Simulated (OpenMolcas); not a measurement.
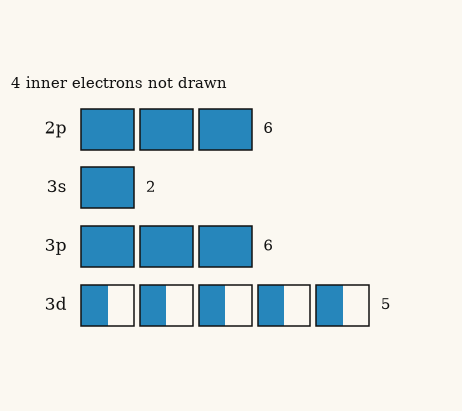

The outer shells of the leading configuration of the lowest level: a box for each of the 2l + 1 orbitals, shaded by the share of the shell that is filled, with the electron count at the right.

Co⁴⁺: multiconfigurational calculation (part 1 of 2)

System: Co⁴⁺, among 5 point charges of −2.5 e at 2.06 Å, square pyramid (C4v), axial distortion 1.19, whose field is part of the energies.
Method: state-averaged CASSCF, active space 5 electrons in the shell 3d, basis ANO-RCC-VDZP, DKH2 scalar Hamiltonian, spin-orbit coupling by RASSI with atomic mean-field integrals (OpenMolcas).

### The input
```
&GATEWAY
Coord
1

Co 0.0 0.0 0.0
Basis=ANO-RCC-VDZP
Group=NoSym
NoMove
AngMom=0.0 0.0 0.0
AMFI
XField
5 Angstrom 0
2.060000 0.000000 0.000000 -2.500000
0.000000 2.060000 0.000000 -2.500000
-2.060000 0.000000 0.000000 -2.500000
0.000000 -2.060000 0.000000 -2.500000
0.000000 0.000000 2.451400 -2.500000
&SEWARD
&RASSCF
FileOrb=start.orb
Symmetry=1
Spin=6
nActEl=5 0 0
Inactive=9
Ras2=5
CIRoot=1 1 1
SDav=1
CIMx=300
Iter=120 100
PrWF=0.3
OrbListing=Nothing
MaxOrb=0
>>> COPY $Project.JobIph JOB001
&RASSCF
FileOrb=start.orb
Symmetry=1
Spin=4
nActEl=5 0 0
Inactive=9
Ras2=5
CIRoot=24 24 1
SDav=24
CIMx=300
Iter=120 100
PrWF=0.3
OrbListing=Nothing
MaxOrb=0
>>> COPY $Project.JobIph JOB002
&RASSCF
FileOrb=start.orb
Symmetry=1
Spin=2
nActEl=5 0 0
Inactive=9
Ras2=5
CIRoot=75 75 1
SDav=75
CIMx=300
Iter=120 100
PrWF=0.3
OrbListing=Nothing
MaxOrb=0
>>> COPY $Project.JobIph JOB003
&RASSI
NrOfJobIphs=3 1 24 75
1
1 2 3 4 5 6 7 8 9 10 11 12 13 14 15 16 17 18 19 20 21 22 23 24
1 2 3 4 5 6 7 8 9 10 11 12 13 14 15 16 17 18 19 20 21 22 23 24 25 26 27
28 29 30 31 32 33 34 35 36 37 38 39 40 41 42 43 44 45 46 47 48 49 50 51
52 53 54 55 56 57 58 59 60 61 62 63 64 65 66 67 68 69 70 71 72 73 74 75
IphNames
JOB001
JOB002
JOB003
EJob
SpinOrbit
DIPRint=1.0
SOCoupling=1000.0
Subsets=2
Property=9
'ANGMOM' 1 'ANGMOM' 2 'ANGMOM' 3 'MLTPL  1' 1 'MLTPL  1' 2 'MLTPL  1' 3
'AMFI' 1 'AMFI' 2 'AMFI' 3
SOProperty=3
'ANGMOM' 1 'ANGMOM' 2 'ANGMOM' 3
```

The file start.orb holds starting orbitals from an earlier step. A driver script formed the levels outside the program, from RASSI's spin-orbit matrix and the active-space energies, averaged over the components of each term or state.

Hardware: 1 CPU thread, shared host.

Launched with:
```bash
OMP_NUM_THREADS=1 MOLCAS_MEM=1689 MOLCAS_PROJECT=a pymolcas a.inp > a.log  # once for each step of the input, in one work folder
```

### Output (extracts)
```
--- SEWARD ---
Basis set label: CO.ANO-RCC...5S4P2D1F.

      Electronic valence basis set:
      ------------------
      Associated Effective Charge  27.000000 au
      Associated Actual Charge     27.000000 au
      Nuclear Model: Point charge

      Shell  nPrim  nBasis  Cartesian Spherical Contaminant
         s      21       5        X
         p      15       4        X
         d      10       2                 X
         f       6       1                 X
                  Relativistic Douglas-Kroll-Hess integrals:
                    - DKH order of Hamiltonian: 2
                    - DKH order of Properties : 0
                  Atomic mean-field integrals
--- RASSCF ---
Wave function specifications:
      -----------------------------

      Number of closed shell electrons          18
      Number of electrons in active shells       5
      Max number of holes in RAS1 space          0
      Max nr of electrons in RAS3 space          0
      Number of inactive orbitals                9
      Number of active orbitals                  5
      Number of secondary orbitals              20
      Spin quantum number                      2.5
      State symmetry                             1
Orbital specifications:
      -----------------------

      Symmetry species                           1
                                                 a
      Frozen orbitals                            0
      Inactive orbitals                          9
      Active orbitals                            5
      RAS1 orbitals                              0
      RAS2 orbitals                              5
      RAS3 orbitals                              0
      Secondary orbitals                        20
      Deleted orbitals                           0
      Number of basis functions                 34
      Number of CSFs                             1
      Number of root(s) required                 1
      Iter CI   SX   CI       RASSCF       Energy    max ROT     max BLB   max BLB  Level Ln srch  Step   QN
          iter iter root      energy       change     param      element    value   shift minimum  type update
 Nr of preliminary CI iterations:   1
      Total energies have been shifted. Add                -1000.00 au
        1   1    8    1  -399.70203812    0.00E+00  -2.30E-01*   7  20 1 -7.30E-01*  0.00   0.00    SX    NO
        2   1    8    1  -400.44788852   -7.46E-01* -2.84E-02    9  22 1  3.27E-01*  0.11   0.00    SX    NO
        3   1    7    1  -400.47424687   -2.64E-02* -2.38E-02    7  20 1 -4.92E-02*  0.00   0.00    SX    NO
        4   1    7    1  -400.47706406   -2.82E-03* -1.13E-02    9  22 1  3.84E-02*  0.05   0.00    SX    NO
        5   1    7    1  -400.47782506   -7.61E-04* -3.90E-03    7  20 1 -1.84E-02*  0.02   0.66    QN   YES
        6   1    5    1  -400.47809698   -2.72E-04*  2.07E-04    4  21 1  1.51E-04*  0.03   1.01    QN   YES
        7   1    5    1  -400.47809704   -5.80E-08*  1.19E-04   12  16 1  9.43E-05   0.03   0.77    QN   YES
        8   1    4    1  -400.47809705   -1.25E-08* -2.10E-05   12  16 1 -1.93E-05   0.03   0.85    QN   YES
        9   1    4    1  -400.47809705   -8.71E-10  -3.45E-06    9  12 1  4.00E-06   0.03   0.92    QN   YES
      Convergence after  9 iterations
       10   1    4    1  -400.47809705   -2.64E-11  -3.45E-06    9  12 1  5.37E-07   0.03   0.92    QN   YES
      Natural orbitals and occupation numbers for root  1
      sym 1:   1.000000   1.000000   1.000000   1.000000   1.000000
::    RASSCF root number  1 Total energy:  -1400.47809705
--- RASSCF ---
Wave function specifications:
      -----------------------------

      Number of closed shell electrons          18
      Number of electrons in active shells       5
      Max number of holes in RAS1 space          0
      Max nr of electrons in RAS3 space          0
      Number of inactive orbitals                9
      Number of active orbitals                  5
      Number of secondary orbitals              20
      Spin quantum number                      1.5
      State symmetry                             1
Orbital specifications:
      -----------------------

      Symmetry species                           1
                                                 a
      Frozen orbitals                            0
      Inactive orbitals                          9
      Active orbitals                            5
      RAS1 orbitals                              0
      RAS2 orbitals                              5
      RAS3 orbitals                              0
      Secondary orbitals                        20
      Deleted orbitals                           0
      Number of basis functions                 34
      Number of CSFs                            24
      Number of root(s) required                24
      Iter CI   SX   CI       RASSCF       Energy    max ROT     max BLB   max BLB  Level Ln srch  Step   QN
          iter iter root      energy       change     param      element    value   shift minimum  type update
 Nr of preliminary CI iterations:   1
      Total energies have been shifted. Add                -1000.00 au
        1   1    7    0  -400.23311516    0.00E+00  -1.42E-02   10  23 1 -2.54E-02*  0.02   0.00    SX    NO
        2   1    7    0  -400.23426177   -1.15E-03* -5.19E-03    9  21 1 -2.08E-02*  0.00   0.00    SX    NO
        3   1    6    0  -400.23443372   -1.72E-04* -3.08E-03    8  20 1  8.83E-03*  0.01   0.00    SX    NO
        4   1    6    0  -400.23448134   -4.76E-05* -1.63E-03    8  20 1 -4.99E-03*  0.00   0.00    SX    NO
        5   1    6    0  -400.23449498   -1.36E-05* -5.74E-04    8  20 1  2.66E-03*  0.00   0.65    QN   YES
        6   1    5    0  -400.23450062   -5.64E-06* -6.64E-05   12  16 1  3.31E-05   0.00   1.00    QN   YES
        7   1    4    0  -400.23450063   -6.94E-10  -2.86E-05   12  16 1 -2.50E-05   0.00   0.58    QN   YES
      Convergence after  7 iterations
        8   1    4    0  -400.23450063   -8.13E-10  -2.86E-05   12  31 1  2.32E-07   0.00   0.58    QN   YES
      Natural orbitals and occupation numbers for root  1
      sym 1:   0.914106   1.368710   1.011258   1.074674   0.631252
      Natural orbitals and occupation numbers for root  2
      sym 1:   0.914106   1.368710   1.074674   1.011258   0.631252
      Natural orbitals and occupation numbers for root  3
      sym 1:   1.000000   1.000000   1.280623   1.000000   0.719377
::    RASSCF root number  1 Total energy:  -1400.29181266
::    RASSCF root number  2 Total energy:  -1400.29181266
::    RASSCF root number  3 Total energy:  -1400.29087149
::    RASSCF root number  4 Total energy:  -1400.28890282
::    RASSCF root number  5 Total energy:  -1400.28800800
::    RASSCF root number  6 Total energy:  -1400.28800800
::    RASSCF root number  7 Total energy:  -1400.28690948
::    RASSCF root number  8 Total energy:  -1400.28671355
::    RASSCF root number  9 Total energy:  -1400.28408313
::    RASSCF root number 10 Total energy:  -1400.26671691
::    RASSCF root number 11 Total energy:  -1400.26671691
::    RASSCF root number 12 Total energy:  -1400.25197152
::    RASSCF root number 13 Total energy:  -1400.24809520
::    RASSCF root number 14 Total energy:  -1400.24563855
::    RASSCF root number 15 Total energy:  -1400.23721614
::    RASSCF root number 16 Total energy:  -1400.23156071
::    RASSCF root number 17 Total energy:  -1400.23156071
::    RASSCF root number 18 Total energy:  -1400.15678941
::    RASSCF root number 19 Total energy:  -1400.15316874
::    RASSCF root number 20 Total energy:  -1400.15316874
::    RASSCF root number 21 Total energy:  -1400.15001026
::    RASSCF root number 22 Total energy:  -1400.14763625
::    RASSCF root number 23 Total energy:  -1400.14763625
::    RASSCF root number 24 Total energy:  -1400.14300695
--- RASSCF ---
Wave function specifications:
      -----------------------------

      Number of closed shell electrons          18
      Number of electrons in active shells       5
      Max number of holes in RAS1 space          0
      Max nr of electrons in RAS3 space          0
      Number of inactive orbitals                9
      Number of active orbitals                  5
      Number of secondary orbitals              20
      Spin quantum number                      0.5
      State symmetry                             1
Orbital specifications:
      -----------------------

      Symmetry species                           1
                                                 a
      Frozen orbitals                            0
      Inactive orbitals                          9
      Active orbitals                            5
      RAS1 orbitals                              0
      RAS2 orbitals                              5
      RAS3 orbitals                              0
      Secondary orbitals                        20
      Deleted orbitals                           0
      Number of basis functions                 34
      Number of CSFs                            75
      Number of root(s) required                75
      Iter CI   SX   CI       RASSCF       Energy    max ROT     max BLB   max BLB  Level Ln srch  Step   QN
          iter iter root      energy       change     param      element    value   shift minimum  type update
 Nr of preliminary CI iterations:   1
      Total energies have been shifted. Add                -1000.00 au
        1   1    7    0  -400.08918029    0.00E+00  -8.58E-03   11  24 1 -1.53E-02*  0.00   0.00    SX    NO
        2   1    7    0  -400.08959690   -4.17E-04* -3.13E-03    8  20 1 -1.28E-02*  0.00   0.00    SX    NO
        3   1    6    0  -400.08966280   -6.59E-05* -1.85E-03    8  20 1  5.52E-03*  0.00   0.00    SX    NO
        4   1    6    0  -400.08968103   -1.82E-05* -9.76E-04    9  21 1 -3.12E-03*  0.00   0.00    SX    NO
        5   1    6    0  -400.08968632   -5.30E-06* -3.42E-04    9  21 1  1.66E-03*  0.00   0.65    QN   YES
        6   1    4    0  -400.08968849   -2.16E-06* -1.75E-05   12  16 1  8.84E-06   0.00   1.00    QN   YES
        7   1    4    0  -400.08968849   -8.00E-11  -6.84E-06   12  16 1 -5.66E-06   0.00   0.62    QN   YES
      Convergence after  7 iterations
        8   1    4    0  -400.08968849   -4.98E-11  -6.84E-06   11  30 1  7.65E-08   0.00   0.62    QN   YES
      Natural orbitals and occupation numbers for root  1
      sym 1:   0.611081   1.269257   0.792456   1.057949   1.269257
      Natural orbitals and occupation numbers for root  2
      sym 1:   0.642390   1.326197   0.911515   1.085224   1.034673
      Natural orbitals and occupation numbers for root  3
      sym 1:   0.642390   0.911515   1.034673   1.085224   1.326197
::    RASSCF root number  1 Total energy:  -1400.20934063
::    RASSCF root number  2 Total energy:  -1400.20877269
::    RASSCF root number  3 Total energy:  -1400.20877269
::    RASSCF root number  4 Total energy:  -1400.20766096
::    RASSCF root number  5 Total energy:  -1400.20723344
::    RASSCF root number  6 Total energy:  -1400.20699660
::    RASSCF root number  7 Total energy:  -1400.20693215
::    RASSCF root number  8 Total energy:  -1400.20693215
::    RASSCF root number  9 Total energy:  -1400.20580085
::    RASSCF root number 10 Total energy:  -1400.20500470
::    RASSCF root number 11 Total energy:  -1400.20500470
::    RASSCF root number 12 Total energy:  -1400.20471330
::    RASSCF root number 13 Total energy:  -1400.20468762
::    RASSCF root number 14 Total energy:  -1400.17913161
::    RASSCF root number 15 Total energy:  -1400.17383503
::    RASSCF root number 16 Total energy:  -1400.17383503
::    RASSCF root number 17 Total energy:  -1400.17153906
::    RASSCF root number 18 Total energy:  -1400.17054116
::    RASSCF root number 19 Total energy:  -1400.16756309
::    RASSCF root number 20 Total energy:  -1400.16686018
::    RASSCF root number 21 Total energy:  -1400.16686018
::    RASSCF root number 22 Total energy:  -1400.16408921
::    RASSCF root number 23 Total energy:  -1400.16408921
::    RASSCF root number 24 Total energy:  -1400.15837554
::    RASSCF root number 25 Total energy:  -1400.15749505
::    RASSCF root number 26 Total energy:  -1400.15568177
::    RASSCF root number 27 Total energy:  -1400.15522004
::    RASSCF root number 28 Total energy:  -1400.15492810
::    RASSCF root number 29 Total energy:  -1400.15492810
::    RASSCF root number 30 Total energy:  -1400.15345632
```

(Continued in part 2.) Outcome of the run: converged.

Timing: the OpenMolcas run behind this took 22 s (wall time) on one thread (processor not recorded).
